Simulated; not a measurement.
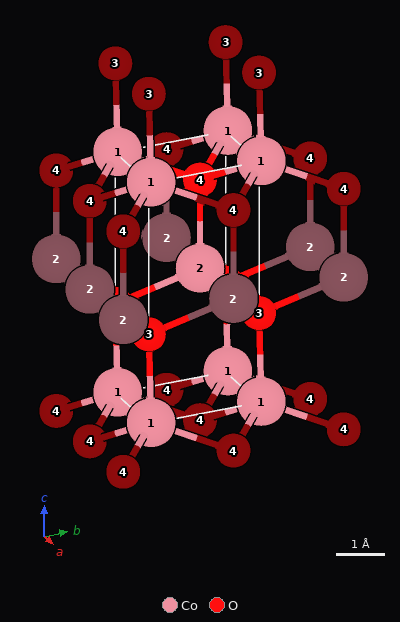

*The input geometry (ball-and-stick view of the cell of the calculation, seen slightly off an axis; neighbours outside the cell are drawn fainter; atoms are numbered from 1 in the order of the input).*

Near neighbours in the crystal (not all of them lie inside the picture): Co has 4 O at 1.92 to 1.99 Å; O has 4 Co at 1.92 to 1.99 Å.

# Single-point calculation, with input and output: CoO

CoO (Cm, 4 atoms in the cell), computed with DFT PBE+U, scalar-relativistic, plane waves, PAW, Ueff = 3.32 eV on Co d, spin-polarised.

The structure derives from a Materials Project entry. Figures and captions count atoms from 1; the log counts them from 0 in places.

## Log
```
Co: projections on atomic orbitals take those of the free atom [Ne] 3s2 3p6 3d7 4s2, of charge +0.00 (hamiltonian.pseudopotentials.projection_atoms); the dataset's partial waves leave at most 1.4e-6 of an orbital's norm unspanned inside its sphere
O: projections on atomic orbitals take those of the free atom [He] 2s2 2p4, of charge +0.00 (hamiltonian.pseudopotentials.projection_atoms); the dataset's partial waves leave at most 1.9e-8 of an orbital's norm unspanned inside its sphere
Engine: dft, aarch64-unknown-linux-gnu
Pseudopotentials: kind: paw
Pseudopotential: Co, paw, valence charge 17, recommended cutoff 420 eV (normal), Co.paw
Pseudopotential: O, paw, valence charge 6, recommended cutoff 420 eV (normal), O.paw
Functional definition: PBE
  parameter kappa = 0.804
  parameter beta = 0.06672455060314922
  exchange = pbe_x(kappa = kappa, mu = beta*pi^2/3)
  correlation = pbe_c(beta = beta)
Crystal: 4 atoms, lattice volume = 46.301 Å³
Basis set: ecut = 500 eV, 1165 PW (Γ), exchange–correlation on 48×48×80 points (8 copies of the dense FFT grid, shifted against one another)
Bands: 31, of which v1, the nominal top of the filled ones, is band 23 counted from 1 (22 counted from 0)
Symmetry: 2 space group operations
Space group: Cm (ITA 8), of the structure as read, at distance tolerance 3.6e-5 Å
Magnetic group: BNS 8.32 (UNI 39), of the structure as read, at distance tolerance 3.6e-5 Å
k-points: 242 of 864 (time reversal used)
Non-local potential: Co, projectors of the file, l = 0: 3, l = 1: 2, l = 2: 3, l = 3: 1
Non-local potential: O, projectors of the file, l = 0: 2, l = 1: 2, l = 2: 1
PAW form: soft (Blöchl's): semilocal exchange-correlation on the pseudo side does not see the compensation charge
PAW one-centre angular grid: Co, 590 points (default); XC on 64 Gauss nodes
PAW one-centre angular grid: O, 110 points (default); XC on 64 Gauss nodes
Initial density: superposition of atomic densities (chi_scale 0.1, normalization cell, long waves kept (reshape's long-wave potential 0.00 eV rms))
Starting moments: Σ|m| = 4.94 μB on 4 of 4 sites
Starting magnetic order: compensated ferrimagnet; no operation exchanges its spin sublattices
Initial wavefunctions: pseudopotential atomic-orbital guess
Functional: x = pbe(κ = 0.804, μ = 0.2195149727645171), c = pbe(β = 0.06672455060314922)
SCF iter   1: F=—  HF=-11385.267638 eV  |F-HF|=—  |Δ(HF+E_count)|=         —  Δρ=2.02e-1 (↑2.02e-1 ↓2.02e-1)  dr2=5.13e1  dr2_m=2.58e0  M=0.004 μB ∫|m|=3.082 μB  β_m=0.30  ethr=3.10e-3  ⟨swp⟩=5.1  Hψ=56207  notcnv=0  defer=2
preconditioner: auto → Kerker (q_TF=auto, 2.725 Å⁻¹)  [metal: Δε(μ)=0.002 eV  Ē_g=11.773 eV  σ=0.050 eV  W_gap=0.02  n_scr=22 (ndim 8)  ℏωp=29.9 eV  f_vac=0.000  D(μ)=5.63/eV (n_scr^D=84)]
spin=Collinear: Kerker preconditioning applied to the charge; magnetization (m = ρ↑ − ρ↓) channel mixes plain (no charge-response kernel on spin).
SCF iter   2: F=—  HF=-11380.723677 eV  |F-HF|=—  |Δ(HF+E_count)|=    4.54e0  Δρ=8.28e-2 (↑8.28e-2 ↓8.22e-2)  dr2=2.47e0  dr2_m=1.65e0  M=-0.005 μB ∫|m|=5.247 μB  β_m=1.00  ethr=3.10e-3  ⟨swp⟩=3.0  Hψ=35561  notcnv=0  defer=1111
SCF iter   3: F=—  HF=-11380.829461 eV  |F-HF|=—  |Δ(HF+E_count)|=   1.06e-1  Δρ=3.66e-2 (↑3.65e-2 ↓3.66e-2)  dr2=1.12e0  dr2_m=3.79e-2  M=0.000 μB ∫|m|=5.332 μB  β_m=1.00  ethr=3.10e-3  ⟨swp⟩=2.8  Hψ=30599  notcnv=0  defer=1268
SCF iter   4: F=—  HF=-11382.116939 eV  |F-HF|=—  |Δ(HF+E_count)|=    1.29e0  Δρ=3.87e-2 (↑3.85e-2 ↓3.87e-2)  dr2=1.51e0  dr2_m=1.50e-2  M=-0.000 μB ∫|m|=5.242 μB  β_m=0.30  ethr=2.44e-3  ⟨swp⟩=3.0  Hψ=29691  notcnv=0  defer=1268
Mixer restart at iter 4: flushing history
spin-set hold released at iteration 4 (site moments contracting): the magnetisation degrees of freedom join the quasi-Newton model from the next iteration; the mixer history was flushed
SCF iter   5: F=—  HF=-11382.283884 eV  |F-HF|=—  |Δ(HF+E_count)|=   1.67e-1  Δρ=1.53e-2 (↑1.53e-2 ↓1.52e-2)  dr2=1.25e-1  dr2_m=3.56e-2  M=0.000 μB ∫|m|=5.447 μB  β_m=0.41  ethr=2.44e-3  ⟨swp⟩=2.2  Hψ=24847  notcnv=0  defer=1327
SCF iter   6: F=—  HF=-11382.767528 eV  |F-HF|=—  |Δ(HF+E_count)|=   4.84e-1  Δρ=1.32e-2 (↑1.32e-2 ↓1.31e-2)  dr2=1.07e-1  dr2_m=4.12e-2  M=0.000 μB ∫|m|=5.519 μB  β_m=0.61  ethr=2.73e-4  ⟨swp⟩=2.3  Hψ=19708  notcnv=0  defer=1327
SCF iter   7: F=—  HF=-11383.120215 eV  |F-HF|=—  |Δ(HF+E_count)|=   3.53e-1  Δρ=5.07e-3 (↑4.87e-3 ↓5.07e-3)  dr2=1.98e-2  dr2_m=3.99e-3  M=0.000 μB ∫|m|=5.584 μB  β_m=0.65  ethr=2.33e-4  ⟨swp⟩=2.2  Hψ=30280  notcnv=0  defer=1367
SCF iter   8: F=—  HF=-11383.122147 eV  |F-HF|=—  |Δ(HF+E_count)|=   1.93e-3  Δρ=2.07e-3 (↑2.07e-3 ↓1.97e-3)  dr2=2.60e-3  dr2_m=7.25e-4  M=0.000 μB ∫|m|=5.590 μB  β_m=0.82  ethr=4.31e-5  ⟨swp⟩=2.0  Hψ=25519  notcnv=0  defer=1353
SCF iter   9: F=—  HF=-11383.123980 eV  |F-HF|=—  |Δ(HF+E_count)|=   1.83e-3  Δρ=9.15e-4 (↑9.15e-4 ↓7.12e-4)  dr2=8.16e-4  dr2_m=5.01e-5  M=0.000 μB ∫|m|=5.586 μB  β_m=0.91  ethr=5.65e-6  ⟨swp⟩=2.0  Hψ=25113  notcnv=0  defer=1353
SCF iter  10: F=—  HF=-11383.124055 eV  |F-HF|=—  |Δ(HF+E_count)|=   7.60e-5  Δρ=5.81e-4 (↑3.87e-4 ↓5.81e-4)  dr2=2.63e-4  dr2_m=9.78e-6  M=0.000 μB ∫|m|=5.588 μB  β_m=0.85  ethr=1.77e-6  ⟨swp⟩=2.0  Hψ=24361  notcnv=0  defer=1353
SCF iter  11: F=—  HF=-11383.124054 eV  |F-HF|=—  |Δ(HF+E_count)|=   1.47e-6  Δρ=2.85e-4 (↑2.85e-4 ↓2.07e-4)  dr2=7.36e-5  dr2_m=2.57e-6  M=0.000 μB ∫|m|=5.588 μB  β_m=0.89  ethr=5.72e-7  ⟨swp⟩=2.0  Hψ=24453  notcnv=0  defer=1353
SCF iter  12: F=—  HF=-11383.124079 eV  |F-HF|=—  |Δ(HF+E_count)|=   2.47e-5  Δρ=1.08e-4 (↑1.08e-4 ↓9.21e-5)  dr2=1.36e-5  dr2_m=5.88e-7  M=0.000 μB ∫|m|=5.589 μB  β_m=0.95  ethr=1.60e-7  ⟨swp⟩=2.0  Hψ=19911  notcnv=0  defer=1353
SCF iter  13: F=—  HF=-11383.124090 eV  |F-HF|=—  |Δ(HF+E_count)|=   1.13e-5  Δρ=4.28e-5 (↑4.28e-5 ↓2.93e-5)  dr2=1.11e-6  dr2_m=1.71e-7  M=0.000 μB ∫|m|=5.589 μB  β_m=0.97  ethr=2.96e-8  ⟨swp⟩=2.0  Hψ=19977  notcnv=0  defer=1353
SCF iter  14: F=—  HF=-11383.124092 eV  |F-HF|=—  |Δ(HF+E_count)|=   1.98e-6  Δρ=2.65e-5 (↑2.65e-5 ↓1.08e-5)  dr2=1.61e-7  dr2_m=6.72e-8  M=0.000 μB ∫|m|=5.589 μB  β_m=0.99  ethr=2.42e-9  ⟨swp⟩=2.0  Hψ=21830  notcnv=0  defer=1353
SCF iter  15: F=—  HF=-11383.124094 eV  |F-HF|=—  |Δ(HF+E_count)|=   1.73e-6  Δρ=1.90e-5 (↑1.90e-5 ↓1.23e-5)  dr2=1.55e-7  dr2_m=2.69e-8  M=0.000 μB ∫|m|=5.589 μB  β_m=0.99  ethr=2.17e-10  ⟨swp⟩=10.0  Hψ=70270  notcnv=0
SCF iter  16: F=-11383.124095 eV  HF=-11383.124095 eV  |F-HF|=1.76e-8  |Δ(HF+E_count)|=   9.14e-7  Δρ=1.25e-5 (↑1.25e-5 ↓7.07e-6)  dr2=8.71e-8  dr2_m=9.97e-9  M=0.000 μB ∫|m|=5.589 μB  ethr=2.17e-10  ⟨swp⟩=3.4  Hψ=59110  notcnv=0
SCF 1 converged in 16 iterations: F = -11383.124095 eV  dr2 = 8.71e-8
  greatest PAW one-centre occupation: 1.004 electrons in one spin orbital (limit 2), on the Co atom at site 0 (counted from 0), in its partial waves of l = 1
Symmetry: 1 space group operations
k-points: 436 of 864 (time reversal used)
Initial density: read from a saved state, or passed on in memory by an earlier SCF of this step, an earlier step, the calling program or the single point that the run made first
Starting moments: Σ|m| = 4.94 μB on 4 of 4 sites; this step starts from the density that it was given
Initial wavefunctions: those read from a saved state, or passed on in memory by an earlier step or the calling program
iter 1 solved again at ethr=1.90e-10 eV; its pass at ethr=2.17e-6 eV (dr2=8.72e-8 eV) is discarded
SCF iter   1: F=—  HF=-11383.124095 eV  |F-HF|=—  |Δ(HF+E_count)|=         —  Δρ=1.25e-5 (↑1.25e-5 ↓7.08e-6)  dr2=8.72e-8  dr2_m=9.97e-9  M=0.000 μB ∫|m|=5.589 μB  ethr=1.90e-10  ⟨swp⟩=1.0  Hψ=125710  notcnv=0
preconditioner: auto → Resta (q_TF=auto, 2.725 Å⁻¹)  ε∞=7.1  [insulator: Δε(μ)=1.101 eV  Ē_g=12.110 eV  σ=0.050 eV  W_gap=1.00  n_scr=22 (ndim 8)  ℏωp=29.9 eV  f_vac=0.058  D(μ)=0.00/eV (n_scr^D=0)  ε∞_Penn≈7.1]
spin=Collinear: Resta preconditioning applied to the charge; magnetization (m = ρ↑ − ρ↓) channel mixes plain (no charge-response kernel on spin).
SCF iter   2: F=—  HF=-11383.124095 eV  |F-HF|=—  |Δ(HF+E_count)|=   2.16e-7  Δρ=1.75e-5 (↑1.68e-5 ↓1.75e-5)  dr2=4.34e-7  dr2_m=9.34e-9  M=0.000 μB ∫|m|=5.589 μB  β_m=0.30  ethr=1.90e-10  ⟨swp⟩=1.0  Hψ=104086  notcnv=0
SCF iter   3: F=-11383.124095 eV  HF=-11383.124095 eV  |F-HF|=1.37e-8  |Δ(HF+E_count)|=   6.41e-8  Δρ=8.63e-6 (↑8.63e-6 ↓5.92e-6)  dr2=6.19e-8  dr2_m=6.25e-9  M=0.000 μB ∫|m|=5.589 μB  ethr=1.90e-10  ⟨swp⟩=1.0  Hψ=67772  notcnv=0
SCF 2 converged in 3 iterations: F = -11383.124095 eV  dr2 = 6.19e-8
SCF converged after 16 iterations
Magnetization: 0.0000 μB (23.0000 up, 23.0000 down)
Absolute magnetization: 5.5843 μB (∫|ρ↑−ρ↓|, with the PAW one-centre terms)
Spin contamination: 2.9179 ħ² per cell (⟨S²⟩ above its minimum at these occupations)
Per-site moments (μB) at R_I (Å): [(-2.366636996173624, 0.7936708680192968), (2.367957444785553, 0.7941348144299109), (0.0998244930297825, 0.7942765123916941), (-0.10034718282725837, 0.7936708680192968)]
Free energy (F): -11383.124095 eV
Harris-Foulkes:  -11383.124095 eV  (|F-HF|=1.76e-8)
Internal energy: -11383.124095 eV  (E = F + TS)
E sigma→0 (E₀):  -11383.124095 eV
Fermi energy:    10.842731 eV
--- Per-component energies (eV) ---
  E_band       = -761.611432
  E_kinetic    = 1238.201424
  E_local      = -7801.309812  (includes V_loc(G=0)·N_el)
  E_nonlocal   = 1028.414383
  E_hartree    = 3220.926418
  E_xc         = -457.813397
  E_vxc        = -588.194090  (∫ρ·V_xc dr)
  E_hubbard    = 1.312171  (on-site DFT+U / exact-exchange correction)
  E_vhub       = -21.692120  (the Hubbard potential's part of the band-sum identity)
  E_paw        = -3354.921540  (= ΣΔE_a)
  E_vpaw       = -1058.878190  (= ΣTr[D̂ρ^β])
  E_aug_tail   = 0.002164  (compensation charges beyond the density's cutoff)
  E_ewald      = -5257.935905
  E_smearing   = -0.000000  (= −TS)
  E_closure    = -0.000000  (closes the sum)
  Σ components = -11383.124095   (vs F -11383.124095, Δ=0.00e0)
--- Forces (eV/Å), atoms counted from 1 ---
  atom   1  Co     0.00000000    -0.47191488    -0.09648849
  atom   2  Co    -0.00000000     0.00832217    -0.12007495
  atom   3  O      0.00000000    -0.00332102     0.11787083
  atom   4  O     -0.00000000     0.46691129     0.09871493
  max |Σ_I F_I| component: 2.23e-5 eV/Å
--- Stress (GPa, compression-positive) ---
        8.209108      -0.000000       0.000000
       -0.000000      11.113248      -1.090585
        0.000000      -1.092036      10.165558
  P = ⅓ Tr σ = 9.8293 GPa (98.293 kbar)
--- Band table (eV; the first three rows and the last of 484) ---
  k-point 0 ↑: bands = ["-85.8001", "-82.7063", "-49.1918", "-49.0275", "-49.0264", "-46.1036", "-46.0494", "-46.0073", "-8.4889", "-7.8083", "4.1620", "4.2878", "4.2920", "4.8314", "6.2658", "6.3378", "7.3422", "7.3503", "8.6475", "8.7483", "8.8413", "10.1352", "10.1920", "11.3933", "13.7411", "14.2975", "14.3332", "16.7039", "18.5743", "24.6594", "24.7522"]
  k-point 1 ↑: bands = ["-85.8001", "-82.7063", "-49.1917", "-49.0275", "-49.0264", "-46.1036", "-46.0494", "-46.0073", "-8.4476", "-7.8510", "4.0203", "4.2843", "4.2864", "4.9424", "6.2431", "6.3169", "7.3900", "7.4008", "8.6202", "8.7182", "8.7804", "10.1597", "10.2167", "11.7308", "13.7481", "14.2768", "14.3113", "16.1867", "19.0808", "24.2268", "24.6417"]
  k-point 2 ↑: bands = ["-85.8002", "-82.7062", "-49.1917", "-49.0275", "-49.0264", "-46.1037", "-46.0494", "-46.0073", "-8.3386", "-7.9628", "3.8245", "4.2752", "4.2776", "5.0636", "6.2009", "6.2786", "7.4883", "7.5047", "8.5621", "8.6516", "8.7177", "10.2101", "10.2667", "12.4925", "13.7644", "14.2344", "14.2617", "15.2708", "20.0537", "22.7111", "24.6456"]
  k-point 241 ↓: bands = ["-85.7992", "-82.7042", "-49.2066", "-49.0917", "-48.9647", "-46.0997", "-46.0419", "-46.0354", "-7.8647", "-7.5999", "4.1361", "4.2901", "4.5783", "5.0292", "5.5005", "6.1651", "6.9740", "7.5718", "7.9148", "8.5159", "8.8251", "9.2972", "9.4254", "12.3906", "13.3309", "13.5316", "16.9499", "17.6420", "19.8678", "20.1658", "21.2713"]
Occupation matrices written to [file]
--- Löwdin populations: 4 sites ---
  site symbol       q [e]    m [muB]
     0     Co     15.8372    -2.5852
     1     Co     15.8365     2.5857
     2      O      7.0248     0.1542
     3      O      7.0244    -0.1549
  spilling = 0.006025 (of n_electrons = 46.000000)
--- Bader charges: 4 sites ---
  site symbol  charge [e]  shift [e]    m [muB]
     0     Co      1.2345     0.0019    -2.6306
     1     Co      1.2350     0.0019     2.6313
     2      O     -1.2349     0.0019     0.1305
     3      O     -1.2346     0.0019    -0.1312
  estimated error of the sums over rays = 3.8e-4 e
```

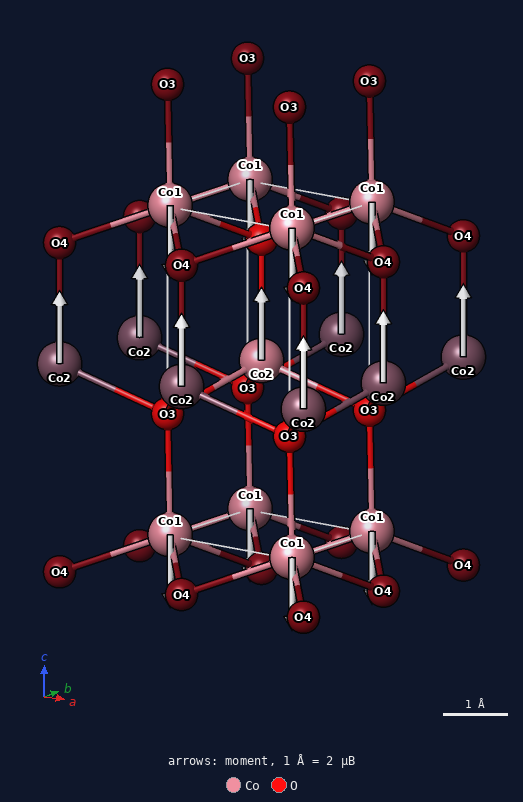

*Magnetic moments of the sites as white arrows (ball-and-stick view of the cell of the calculation, seen slightly off an axis; neighbours outside the cell are drawn fainter; atoms are numbered from 1 in the order of the input); small moments hardly show. The run is collinear, so the axis drawn is arbitrary.*

Site moments: Co2 (2.37 μB); Co1 (−2.37 μB); O4 (−0.10 μB); O3 (0.10 μB). They are counted near the atoms and needn't add up to the moment of the cell.

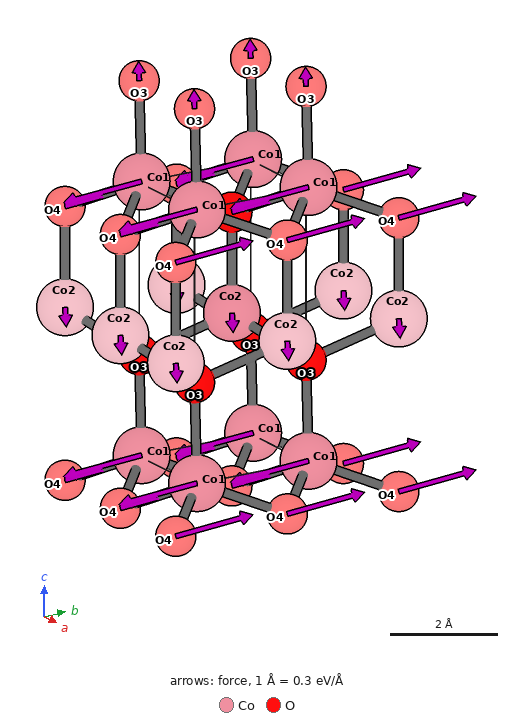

*Forces on the atoms as pink arrows (ball-and-stick view of the cell of the calculation, seen slightly off an axis; neighbours outside the cell are drawn fainter; atoms are numbered from 1 in the order of the input).*

The largest act on Co1 (0.48 eV/Å); O4 (0.48 eV/Å). The geometry is not a stationary point of this energy.

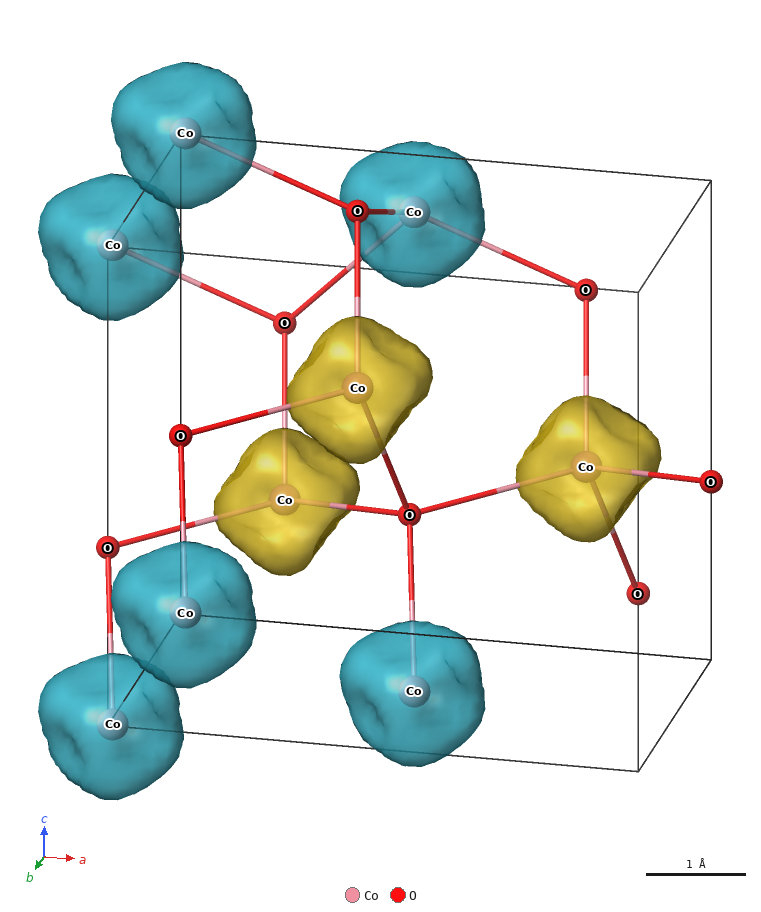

*Isosurfaces of the spin density at +0.4 (yellow) and −0.4 e/Å³ (cyan), seen at an oblique angle. Sticks mark near contacts. The outline is the cell set on symmetry axes of the magnetic structure.*

The cell of the calculation (4 atoms) carries 0.0 μB net. In a PAW calculation such maps are meaningful between the atoms, not at the nuclei.

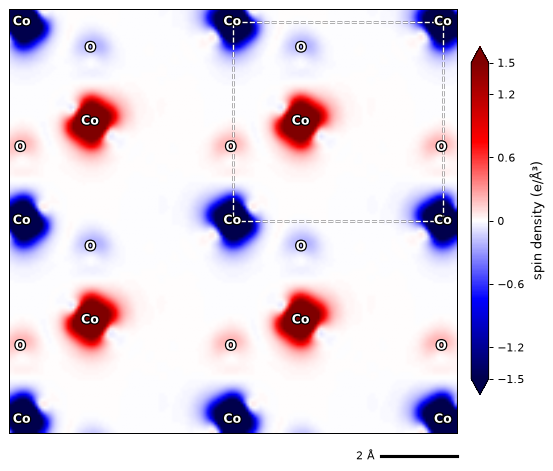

*Magnetisation density (up minus down) on the (010) plane of the conventional cell of the magnetic structure.*

The cell of the calculation (4 atoms) carries 0.0 μB net.

This output came from the following input.

## The input
```yaml
crystal:
  lattice:
    - [3.1976457435, 0.0, 0.0]
    - [-1.5988228718, 2.7692424462, 0.0]
    - [0.0, 0.0, 5.22870971]
  atoms:
    - { symbol: Co, position: [0.0090277397, 0.0180554794, 0.00347414], spin: -2.37 }
    - { symbol: Co, position: [0.33333333, 0.66666667, 0.50336241], spin: 2.37 }
    - { symbol: O, position: [0.0, 0.0, 0.37160885], spin: 0.1 }
    - { symbol: O, position: [0.33333333, 0.66666667, 0.8715556], spin: -0.1 }
magnetization:
  spin_polarized: true
basis:
  ecutwfc: 500
  fft_grid_basis: typed
kpoints:
  mp_grid: { grid: [12, 12, 6] }
hamiltonian:
  xc: pbe
  hubbard: { sites: [{ species: Co, l: d, u_eff: 3.32 }] }
  pseudopotentials: { kind: paw }
scf:
  occupations: { method: gaussian, width: 0.05 }
output:
  forces: true
  stress: true
  eigenvalues: true
  bader: true
  write_density: true
  volumetric_format: npy
  populations: true
```

Command:
```bash
dft run input.yaml --threads 2 --pin off --max-ram 4096MiB --backend cpu --events-out ev --progress --plain --runs-dir out
```

## Key numbers

| quantity | value |
| --- | --- |
| outcome | converged |
| space group (tolerance 0.01 Å) | Cm (8) |
| electrons treated | 46 |
| free energy | −11383.1241 eV |
| Fermi energy | 10.843 eV |
| gap on the k-point mesh | 1.10 eV |
| net moment of the cell | 0.00 μB |
| integrated absolute moment | 5.58 μB |
| pressure | 9.83 GPa |
| largest force (length of the vector) | 0.482 eV/Å |
| hardware | 2 threads of Arm Neoverse N1, 98 GiB of memory available, shared host |
| wall time | 4.7 min (CPU time 9.2 min) |
| peak memory | 1.5 GiB |

## Notes

Notes on the run: the search outside the symmetry group is no proof of a minimum. The cell is under a pressure of 9.8 GPa at this level, so it is not at its equilibrium volume.
